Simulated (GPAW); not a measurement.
Consider NaTiS2 (R3m).

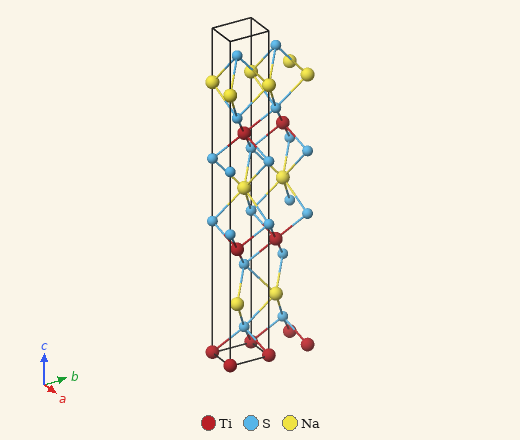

The structure (titanium red, sulfur blue, sodium yellow). Bonds to atoms that aren't drawn are left out. 1×2×1 conventional cells are drawn. Some periodic images of atoms are drawn too.

```cif
data_structure
_symmetry_space_group_name_H-M 'P 1'
_symmetry_Int_Tables_number 1
_cell_length_a 7.0867
_cell_length_b 7.0867
_cell_length_c 7.0867
_cell_angle_alpha 28.701
_cell_angle_beta 28.701
_cell_angle_gamma 28.701
_cell_volume 72.57
loop_
_atom_site_label
_atom_site_type_symbol
_atom_site_fract_x
_atom_site_fract_y
_atom_site_fract_z
_atom_site_occupancy
Ti1 Ti 0.00225 0.00225 0.00225 1
S2 S 0.59855 0.59855 0.59855 1
S3 S 0.40563 0.40563 0.40563 1
Na4 Na 0.83358 0.83358 0.83358 1
```

Absorber: atom 1, with 6 S at 2.48 Å (octahedral, site symmetry 3m). Method: GPAW, LDA, excited-electron core hole (neutral cell), 12-atom cell with 6.1 Å between holes, 4×4×3 k points, dipole transitions, Gaussian full width 0.94 eV up to 4 eV, rising linearly to 3.5 eV at 25 eV.

Q: Predict the near-edge structure at the Ti K edge.

Main maxima up to 30 eV above the zero (height): 8.2 eV (1.95), 18.6 eV (1.42) and 27.7 eV (1.33). A K edge sees empty p states. The first eV above the zero hold little dipole weight, as the lowest empty bands are of d character; the main edge, of 4p character, rises through 0.6 near 5 eV above the zero. The total-energy difference is 4970.52 eV. One term is added: -22.68 eV, since the hole is spin-paired here and a spin-polarised one costs that much less in the free atom (computed apart). The photon energy is then 4947.84 eV. The tabulated edge of the element is 4966 eV. The functional leaves an error in such absolute values: in the free atom LDA prices this hole 13.2 eV below PBE (computed apart), and PBE is itself good to a few eV.

The Ti K spectrum (energy from the lowest empty level; intensity scaled to a mean of 1 over the first 20 eV; polarised curves are means over the symmetry-equivalent atoms):

```
E (eV)  isotropic  ε ⊥ c  ε ∥ c
  -2.0       0.00   0.00   0.00
  -0.5       0.01   0.01   0.00
   1.0       0.09   0.13   0.02
   2.5       0.11   0.12   0.10
   4.0       0.42   0.54   0.19
   5.5       0.89   0.75   1.16
   7.0       1.45   1.52   1.30
   8.5       1.93   2.18   1.44
  10.0       1.25   1.10   1.53
  11.5       0.90   0.74   1.21
  13.0       1.04   1.05   1.00
  14.5       1.10   1.14   1.02
  16.0       1.25   1.26   1.24
  17.5       1.35   1.33   1.39
  19.0       1.41   1.40   1.43
  20.5       1.27   1.25   1.31
  22.0       1.13   1.13   1.12
  23.5       1.06   1.09   1.01
  25.0       1.07   1.09   1.03
  26.5       1.25   1.28   1.19
  28.0       1.32   1.37   1.22
  29.5       1.19   1.22   1.12
  31.0       1.02   0.99   1.09
```

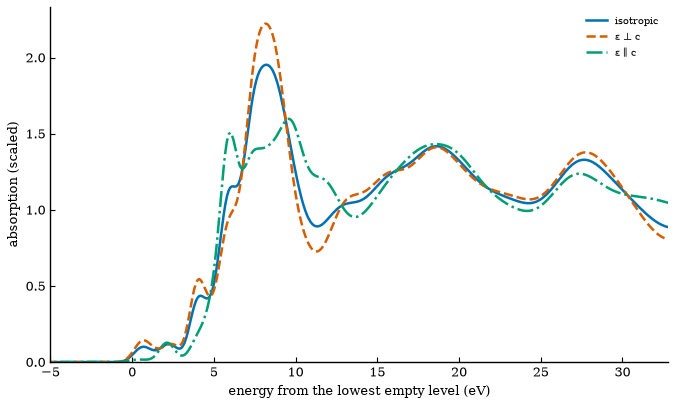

The Ti K edge.

The primitive cell holds an odd number of electrons, so a spin-paired run has to come out metallic; that is right for a metal, but some such compounds are magnetic or distorted insulators. Quadrupole 1s→3d transitions, which feed the pre-edge, are not in the dipole spectrum. The holes are only 6.1 Å apart, so the shape is probably not converged with cell size; no larger cell was run here. The mesh is coarse (0.31 Å⁻¹ between points), so small maxima may be mesh ripples. Lifetime broadening is put in by hand, and intensities beyond about 20 eV depend on it and on the partial waves. The structure is a computed Materials Project entry and may be a hypothetical form.

What the underlying runs cost (GPAW, LDA, NaTiS2, cutoff 500 eV), all on 4 MPI ranks of Intel Xeon Platinum 8488C (Sapphire Rapids), shared host:

| run | atoms | k-mesh | spectrum's k-mesh | empty bands | core hole | wall time |
| --- | --- | --- | --- | --- | --- | --- |
| SCF | 4 | 8×8×8 | – | – | – | 64 s |
| core-level spectrum | 12 | 4×4×3 | 4×4×3 | 147 | XCH | 2.3 min |

[Banner, clock and machine lines of the logs are left out without a mark of their own.]

[Logs are printed without paths, hosts, clocks, repeated set-up lines and the standing remarks that a program may print on its own settings, such as how far it seeks lower states.]

[Hosts, paths, dates, database ids (printed as entryN), source tags and the programs' standing remarks are cut or masked in the printed files.]

[Lists of maxima count a maximum above −3 eV only where it reaches 4 % of the highest in the window and stands out from its surroundings by 2 % of it (1.5 % where it reaches 55 %); shoulders and weaker maxima are passed over, and of the rest the first, up to two pre-edge ones and the few strongest are named.]
